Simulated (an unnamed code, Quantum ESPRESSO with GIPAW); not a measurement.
# BaLiF3: NMR parameters from first principles

Aim: the magnetic shielding tensor of every site in BaLiF3 and the field gradients at its nuclei.

What was measured: 19F isotropic shift -98.2 ppm, in “NMR parameters in alkali, alkaline earth and rare earth fluorides from first principle calculations” (2011; arXiv:1105.1645), quoting earlier work. Shifts are on the scales named with the reference lines below.

Method: DFT, PBEsol, plane-wave PAW (pslibrary 1.0.0 recipes), scalar-relativistic, GIPAW; a patched development version of the program, in Quantum ESPRESSO with GIPAW 8.0dev (patched build).

## (1) The starting structure

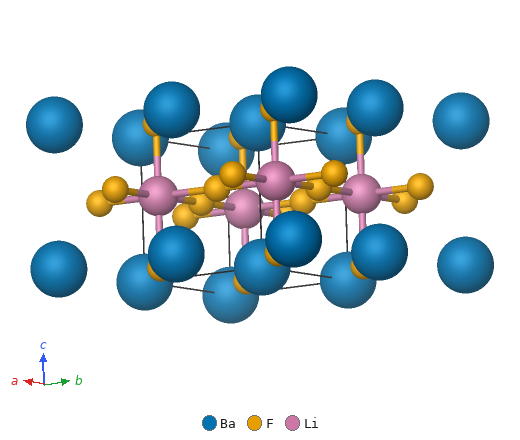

The cell as given, from a free direction (barium blue, fluorine orange, lithium pink). 2×2×1 cells are drawn. Some periodic images of atoms are drawn too.

The cell is a computed entry of the Materials Project.

## (2) Ground state

First the ground state. The response equations take the occupied wavefunctions as exact, so conv_thr is set much tighter than for an energy. No empty states are asked for: the response is solved without them. The mesh has a spacing of 0.40 Å⁻¹ at most. The PAW files were made with ld1.x from the pslibrary 1.0.0 recipes, with GIPAW reconstruction switched on (the recipe of F slightly mended, as the packaged one fails to give a sound file).

Contents of scf.in:

```
&control
  calculation = 'scf'
  prefix = 'x'
  outdir = './tmp/'
  pseudo_dir = './'
/
&system
  ibrav = 0
  nat = 5
  ntyp = 3
  ecutwfc = 55
  ecutrho = 330
  nbnd = 17
/
&electrons
  conv_thr = 1.0d-10
  mixing_beta = 0.7
  electron_maxstep = 100
/
ATOMIC_SPECIES
  Ba 137.327 Ba.pbesol-spn-kjpaw_psl.1.0.0-gipaw.UPF
  F 18.998 F.pbesol-n-kjpaw_psl.1.0.0-gipaw.UPF
  Li 6.940 Li.pbesol-sl-kjpaw_psl.1.0.0-gipaw.UPF
CELL_PARAMETERS angstrom
  3.98858164 0.00000000 0.00000000
  0.00000000 3.98858164 0.00000000
  0.00000000 0.00000000 3.98858164
ATOMIC_POSITIONS crystal
  Ba 0.00000000 0.00000000 0.00000000
  F 0.50000000 0.00000000 0.50000000
  F 0.50000000 0.50000000 0.00000000
  F 0.00000000 0.50000000 0.50000000
  Li 0.50000000 0.50000000 0.50000000
K_POINTS automatic
  4 4 4 1 1 1
```

Run with:

```sh
$ mpirun -np 4 pw.x -nk 4 -in scf.in > scf.out
```

What it wrote:

```text
[...]
as large as its charge; the limit is 4.5
     Functions over the limit replaced by smooth ones with the moment of the charge, as mend_augmentation asks: 4
     This moves results (see INPUT_PW). Waves and levels in the save fit builds from 8.0dev_s219 on
     using ibrav=0 with symmetry is DISCOURAGED, use correct ibrav instead

     bravais-lattice index     =            0
     lattice parameter (alat)  =       7.5373  a.u.
     unit-cell volume          =     428.2053 (a.u.)^3
     number of atoms/cell      =            5
     number of atomic types    =            3
     number of electrons       =        34.00
     number of Kohn-Sham states=           17
     kinetic-energy cutoff     =      55.0000  Ry
     charge density cutoff     =     330.0000  Ry
     scf convergence threshold =      1.0E-10
     mixing beta               =       0.7000
     number of iterations used =            8  plain     mixing
     Exchange-correlation= SLA-PW-PSX-PSC
                           (   1   4  10   8   0   0   0)
[...]
Ba               10.00   137.32700     Ba( 1.00)
     F                 7.00    18.99800     F ( 1.00)
     Li                3.00     6.94000     Li( 1.00)

     48 Sym. Ops., with inversion, found
[...]
number of k points=     4
[...]
Dense  grid:    43387 G-vectors     FFT dimensions: (  45,  45,  45)

     Smooth grid:    23583 G-vectors     FFT dimensions: (  36,  36,  36)

     Check: negative core charge=   -0.000002

     Initial potential from superposition of free atoms

     starting charge      33.9795, renormalised to      34.0000
     Starting wfcs are   22 randomized atomic wfcs

     Self-consistent Calculation

     iteration #  1     ecut=    55.00 Ry     beta= 0.70
     Davidson diagonalization with overlap
     ethr =  1.00E-02,  avg # of iterations =  1.8

     total energy              =    -621.50935034 Ry
     estimated scf accuracy    <       0.49471168 Ry

     iteration #  2     ecut=    55.00 Ry     beta= 0.70
     Davidson diagonalization with overlap
     ethr =  1.46E-03,  avg # of iterations =  3.2

     total energy              =    -621.65830326 Ry
     estimated scf accuracy    <       0.58174942 Ry

     iteration #  3     ecut=    55.00 Ry     beta= 0.70
     Davidson diagonalization with overlap
     ethr =  1.46E-03,  avg # of iterations =  2.0

     total energy              =    -621.76404035 Ry
     estimated scf accuracy    <       0.00322233 Ry

[...]
total energy              =    -621.76840099 Ry
[...]
iteration # 19     ecut=    55.00 Ry     beta= 0.70
     Davidson diagonalization with overlap
     ethr =  2.81E-12,  avg # of iterations =  5.5

     total energy              =    -621.76840099 Ry
     estimated scf accuracy    <          7.2E-09 Ry

     iteration # 20     ecut=    55.00 Ry     beta= 0.70
     Davidson diagonalization with overlap
     ethr =  2.81E-12,  avg # of iterations =  5.0

     End of self-consistent calculation
     [one-electron energies left out]

!    total energy              =    -621.76840099 Ry
     total all-electron energy =    -16878.201769 Ry
     estimated scf accuracy    <          6.2E-11 Ry

     The total energy is the sum of the following terms:
     one-electron contribution =     -62.47341890 Ry
     hartree contribution      =      53.25113520 Ry
     xc contribution           =     -52.35272367 Ry
     ewald contribution        =    -159.53562434 Ry
     one-center paw contrib.   =    -400.65776928 Ry

     convergence has been achieved in  20 iterations
[...]
JOB DONE.
```

Run time: 10 s. Hardware: 4 MPI ranks of Intel Xeon Platinum 8488C (Sapphire Rapids), shared host; peak memory 0.62 GiB.

It converged in 20 cycles to an estimated accuracy of 6e-11 Ry, on 4 irreducible k-points.

## (3) GIPAW: job nmr

The job finds the current that a weak uniform field induces (applied as a long wave, q_gipaw) and the field that this current makes at each nucleus. On atoms with p or d valence electrons much of the paramagnetic part arises close to the nucleus, where the PAW partial waves rebuild the true states. pawproj makes the reconstruction use the PAW data sets' own projectors.

Contents of nmr.in:

```
&inputgipaw
  job = 'nmr'
  prefix = 'x'
  tmp_dir = './tmp/'
  restart_mode = 'from_scratch'
  verbosity = 'low'
  q_gipaw = 0.01
  spline_ps = .true.
  conv_threshold = 1.0d-14
  use_nmr_macroscopic_shape = .false.
  pawproj(1) = .true.
  pawproj(2) = .true.
  pawproj(3) = .true.
/
```

Run with:

```sh
$ mpirun -np 4 gipaw.x -in nmr.in > nmr.out
```

What it wrote:

```text
[banner, memory and clock lines left out]
[a note of our patched build left out]

     Parallelizing q-star over 1 images

     IMPORTANT: XC functional enforced from input :
     Exchange-correlation= PBESOL
                           (   1   4  10   8   0   0   0)
     Any further DFT definition will be discarded
     Please, verify this is what you really want

     In Ba.pbesol-spn-kjpaw_psl.1.0.0-gipaw.UPF the largest augmentation function (projectors 4 and 5, L = 2) is 20.3 times
     as large as its charge; the limit is 4.5
     Functions over the limit replaced by smooth ones with the moment of the charge, as in the saved run: 4

     Check: negative core charge=   -0.000002
[...]
projs nearly linearly dependent: l=0  n1,n2= 1, 2  s=  0.99040722
[...]
alpha_pv=     80.1031 eV

     spline_ps is .false., expect some extrapolation errors

     q-space interpolation up to    66.00 Rydberg

     GIPAW job: nmr
     NMR macroscopic correction: no
[...]
Computing the magnetic susceptibility     isolve=0    ethr=  0.1000E-13
     Starting from scratch
     k-point #    1 of     4      pool #  1    cpu time:       1.3
[...]
End of magnetic susceptibility calculation

     f-sum rule (1st term):
           -31.6616          0.0000          0.0000
             0.0000        -31.6616          0.0000
             0.0000          0.0000        -31.6616

     f-sum rule (2nd term):
            -0.7799          0.0000          0.0000
             0.0000         -0.7799          0.0000
             0.0000          0.0000         -0.7799

     f-sum rule (should be   -32.4337):
           -32.4415          0.0000          0.0000
             0.0000        -32.4415          0.0000
             0.0000          0.0000        -32.4415

[... susceptibilities left out ...]
     Contributions to the NMR chemical shifts: -------------------------------

     Macroscopic shape contribution in ppm:                    0.00
             0.0000          0.0000          0.0000
             0.0000          0.0000          0.0000
             0.0000          0.0000          0.0000

     Core contribution in ppm:

     Atom  1  Ba  pos: (  0.000000  0.000000  0.000000)  core sigma:        6128.20
     Atom  2  F   pos: (  0.500000  0.000000  0.500000)  core sigma:         305.83
     Atom  3  F   pos: (  0.500000  0.500000  0.000000)  core sigma:         305.83
     Atom  4  F   pos: (  0.000000  0.500000  0.500000)  core sigma:         305.83
     Atom  5  Li  pos: (  0.500000  0.500000  0.500000)  core sigma:           0.00

     Bare contribution in ppm:

     Atom  1  Ba  pos: (  0.000000  0.000000  0.000000)  bare sigma:         103.16
[...]
Atom  2  F   pos: (  0.500000  0.000000  0.500000)  bare sigma:          74.20
[...]
Atom  3  F   pos: (  0.500000  0.500000  0.000000)  bare sigma:          74.20
[...]
Atom  4  F   pos: (  0.000000  0.500000  0.500000)  bare sigma:          74.20
[...]
Atom  5  Li  pos: (  0.500000  0.500000  0.500000)  bare sigma:          10.54
[...]
Diamagnetic contribution in ppm:

     Atom  1  Ba  pos: (  0.000000  0.000000  0.000000)  dia sigma:         -38.38
[...]
Atom  2  F   pos: (  0.500000  0.000000  0.500000)  dia sigma:          43.09
[...]
Atom  3  F   pos: (  0.500000  0.500000  0.000000)  dia sigma:          43.09
[...]
Atom  4  F   pos: (  0.000000  0.500000  0.500000)  dia sigma:          43.09
[...]
Atom  5  Li  pos: (  0.500000  0.500000  0.500000)  dia sigma:          69.85
[...]
Paramagnetic contribution in ppm:

     Atom  1  Ba  pos: (  0.000000  0.000000  0.000000)  para sigma:       -3382.39
[...]
Atom  2  F   pos: (  0.500000  0.000000  0.500000)  para sigma:         103.15
[...]
Atom  3  F   pos: (  0.500000  0.500000  0.000000)  para sigma:         103.15
[...]
Atom  4  F   pos: (  0.000000  0.500000  0.500000)  para sigma:         103.15
[...]
Atom  5  Li  pos: (  0.500000  0.500000  0.500000)  para sigma:          -1.68
[...]
Paramagnetic US occ-occ contribution in ppm:

     Atom  1  Ba  pos: (  0.000000  0.000000  0.000000)  para_oo sigma:         -10.42
[...]
Atom  2  F   pos: (  0.500000  0.000000  0.500000)  para_oo sigma:           0.51
[...]
Atom  3  F   pos: (  0.500000  0.500000  0.000000)  para_oo sigma:           0.51
[...]
Atom  4  F   pos: (  0.000000  0.500000  0.500000)  para_oo sigma:           0.51
[...]
Atom  5  Li  pos: (  0.500000  0.500000  0.500000)  para_oo sigma:          -0.01
[...]
Paramagnetic US L_R Q_R contribution in ppm:

     Atom  1  Ba  pos: (  0.000000  0.000000  0.000000)  para_lq sigma:        2399.44
[...]
Atom  2  F   pos: (  0.500000  0.000000  0.500000)  para_lq sigma:        -307.14
[...]
Atom  3  F   pos: (  0.500000  0.500000  0.000000)  para_lq sigma:        -307.14
[...]
Atom  4  F   pos: (  0.000000  0.500000  0.500000)  para_lq sigma:        -307.14
[...]
Atom  5  Li  pos: (  0.500000  0.500000  0.500000)  para_lq sigma:          -0.24
[...]
Total NMR chemical shifts in ppm: ---------------------------------------
     (adopting the Simpson convention for anisotropy and asymmetry)-----------

     Atom  1  Ba  pos: (  0.000000  0.000000  0.000000)  Total sigma:        5199.62
          5199.6223          0.0000         -0.0000
             0.0000       5199.6223          0.0000
             0.0000          0.0000       5199.6223

     Ba      1    anisotropy:      0.00    eta:    0.0000
[...]
Atom  2  F   pos: (  0.500000  0.000000  0.500000)  Total sigma:         219.64
           264.1981          0.0000         -0.0000
             0.0000        130.5196         -0.0000
            -0.0000         -0.0000        264.1981

     F       2    anisotropy:   -133.68    eta:    0.0000
[...]
Atom  3  F   pos: (  0.500000  0.500000  0.000000)  Total sigma:         219.64
[... its tensor is left out ...]
     Atom  4  F   pos: (  0.000000  0.500000  0.500000)  Total sigma:         219.64
[... its tensor is left out ...]
     Atom  5  Li  pos: (  0.500000  0.500000  0.500000)  Total sigma:          78.45
            78.4514          0.0000         -0.0000
            -0.0000         78.4514          0.0000
             0.0000          0.0000         78.4514

     Li      5    anisotropy:      0.00    eta:    0.0000
[...]
```

It took 22 s on 4 MPI ranks; peak memory 0.38 GiB.

The f-sum rule is met to 0.0078 of 32.4 (0.02 %). Converged shieldings require that this miss be small, but a small miss does not prove them. This build smooths some augmentation functions of the files as it reads them, which, it says, moves results; by how much was not measured here.

From the symmetric part of each tensor, with principal values σ11 ≤ σ22 ≤ σ33: σ_iso is their mean, the span is σ33 − σ11 and the skew 3(σ_iso − σ22)/span. (gipaw.x prints an anisotropy in another convention.)

| site | atom no. | atoms in cell | σ_iso (ppm) | span (ppm) | skew |
| --- | --- | --- | --- | --- | --- |
| Ba | 1 | 1 | 5200 | 0 | - |
| F | 2 | 3 | 219.6 | 133.7 | -1.00 |
| Li | 5 | 1 | 78.45 | 0.00 | - |

The macroscopic shape term is switched off. For a spherical sample the valence susceptibility of this run would add about 10 ppm to every site, a rough estimate, since the susceptibility converges slowly and lacks part of the PAW terms. Differences within the crystal don't depend on it, but shieldings of different compounds can't be compared to better than a few ppm without it.

Ba and Li sit on cubic site symmetry, where the tensor must be isotropic. An axis of order three or more runs through F, so two principal values coincide and the skew is ±1. In this run the largest span is that of F (site symmetry 4/mmm), with principal values 130.5, 264.2 and 264.2 ppm.

The quadrupolar nuclei (7Li and 137Ba) sit on sites where the field gradient vanishes by symmetry, so they have no quadrupolar coupling.

## (4) Sites, surroundings and shifts

A shielding is counted from the bare nucleus and a shift from a reference compound, with the opposite sign. A fitted line does better than one reference, as its slope takes up part of the functional's error. For ¹H and ⁷Li, with little paramagnetic shielding, slope and scatter come mostly from geometry, vibration and the shape term.

Shifts follow from reference lines fitted to measured solids with this functional and these files. 19F: δ = (89.7 − σ) / 1.261, zero at CFCl3, fitted to 13 measured values, from BaF2, CdF2, InF3, K3YF6, KF, LiF, MgF2, NaF and YF3 and others, with a scatter of 7.2 ppm r.m.s. (this compound left out) (CaF2, LaF3 and ScF3 fall off this line, as semilocal functionals put their cations' empty d or f shells too low, and are left out), on σ without the shape term; 7Li: δ = (87.45 − σ), zero at aqueous Li+, fitted to 8 measured values, from Li2CO3, Li2O, Li2S, Li2Si2O5, LiBr, LiCl, LiF and LiPF6, with a scatter of 0.96 ppm r.m.s., with σ taken with the shape term of a sphere (10.0 ppm here). Kinds of site that fitted badly were split off after the misses were seen, so the scatter is that of the points kept.

Covalently bonded atoms count as neighbours within 1.18 times the sum of their radii. Otherwise a cation's neighbours lie within 1.2 times its shortest bond (1.3 for large cations, each anion's radius taken off where they differ), and an anion's are the cations that count it.

| site | atom no. | atoms in cell | surroundings | bonds (Å) | δ_iso (ppm) |
| --- | --- | --- | --- | --- | --- |
| Ba | 1 | 1 | BaF12 | 2.820 | - |
| F | 2 | 3 | bound to Li2Ba4 | 1.99 to 2.82 | -103.1 |
| Li | 5 | 1 | LiF6 | 1.994 | -1.03 |

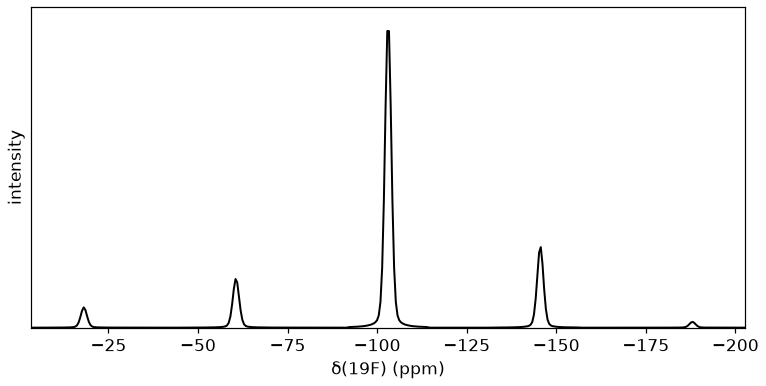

Simulated spectrum: 19F MAS at 40 kHz, 23.5 T (941.8 MHz), lines broadened by 2 ppm; rigid lattice, with dipolar and J couplings left out. Lines over 1.5 % of the strongest (ppm: area): -18.1: 0.06, -60.6: 0.16, -103.1: 1.00, -145.5: 0.26, -188.0: 0.02. Spinning sidebands lie 42.5 ppm apart.

Simulated spectrum, 7Li fast MAS, 7.05 T (116.7 MHz), lines broadened by 0.5 ppm; rigid lattice, with dipolar and J couplings and satellite transitions left out: a single narrow line at -1.03 ppm.

## (5) Cost against result

Each row names what was changed: another mesh tests the sampling of the zone; another functional shows how far the paramagnetic term hangs on the exchange-correlation form; another cutoff tests the basis.

Changes of σ_iso (ppm) against the run above (PBEsol, cutoffs 55 and 330 Ry, mesh 4×4×4, 2.1 min). Times are CPU times of pw.x and gipaw.x together, on 4 MPI ranks of Intel Xeon Platinum 8488C (Sapphire Rapids), shared host; on a shared host they are rough. A run is marked as doubtful where the f-sum miss passes 0.015 electrons, or that much for each three atoms in larger cells (with Tl, Pb, Hg, Bi or Sn a third of that, or a mesh spacing over 0.26 Å⁻¹), or where the susceptibility is unphysically large.

| run | CPU time | f-sum miss | Ba | F | Li |
| --- | --- | --- | --- | --- | --- |
| mesh 5×5×5 | 4 min | 0.0070 | -0.5 | -0.6 | -0.00 |
| LDA | 3.1 min | 0.013 | -39.6 | -7.9 | -0.93 |
| cutoffs 40 and 330 Ry (marked) | 93 s | 0.040 | +1.8 | +0.4 | +0.07 |
| mesh 3×3×3 (marked) | 2.1 min | 0.034 | +37.9 | -1.2 | -0.01 |
| Wu-Cohen | 2.1 min | 0.0078 | +5.4 | +0.7 | +0.36 |
| cutoffs 70 and 420 Ry | 3.4 min | 0.0022 | +0.7 | +0.0 | -0.00 |

The largest move is -39.6 ppm, on Ba, from LDA.

## (6) Comparison with the measured values

| quantity | site | measured | calculated | difference |
| --- | --- | --- | --- | --- |
| 19F isotropic shift (ppm) | F | -98.2 | -103.1 | -4.9 |

## (7) Outcome

- 19F shift: -103.1 ppm
- 7Li shift: -1.03 ppm
- 137Ba shielding without shape term: 5200 ppm

19F has one site (bound to Li2Ba4), with isotropic shift -103.1 ppm. 7Li has one site (LiF6), with isotropic shift -1.03 ppm. Verdict on the shifts: 19F good, missed by 4.9 ppm at most, within the scatter of its line. Going to mesh 5×5×5 changes no isotropic shielding by more than 0.64 ppm, so the main run is converged in that respect. Going to cutoffs 70 and 420 Ry changes no isotropic shielding by more than 0.70 ppm, so the main run is converged in that respect. The largest change with the functional is 39.6 ppm in absolute shielding; part of that drops out once each functional has its own reference line. Spin-orbit coupling is missing, which matters for Ba. The scalar-relativistic files are used with non-relativistic response operators, which weighs most on the heavy atoms' own shieldings. This build of gipaw.x prints that it is not audited and that its numbers are no references by themselves. It also reports spline_ps as false although the input sets it; why was not traced. pw.x warned of eigenvalues not converged in some cycles of 1 ground-state run, which then met the threshold.

[Banner, clock, file and message-heading lines were taken out of the pw.x and gipaw.x logs.]

[Logs are printed without paths, hosts, clocks, repeated set-up lines and the standing remarks that a program may print on its own settings, such as how far it seeks lower states.]

[Hosts, paths, dates, database ids (printed as entryN), source tags and the programs' standing remarks are cut or masked in the printed files.]

[Where no reference line passes its bar on scatter, no shift is given, so a measured shift of this compound may stand uncompared.]
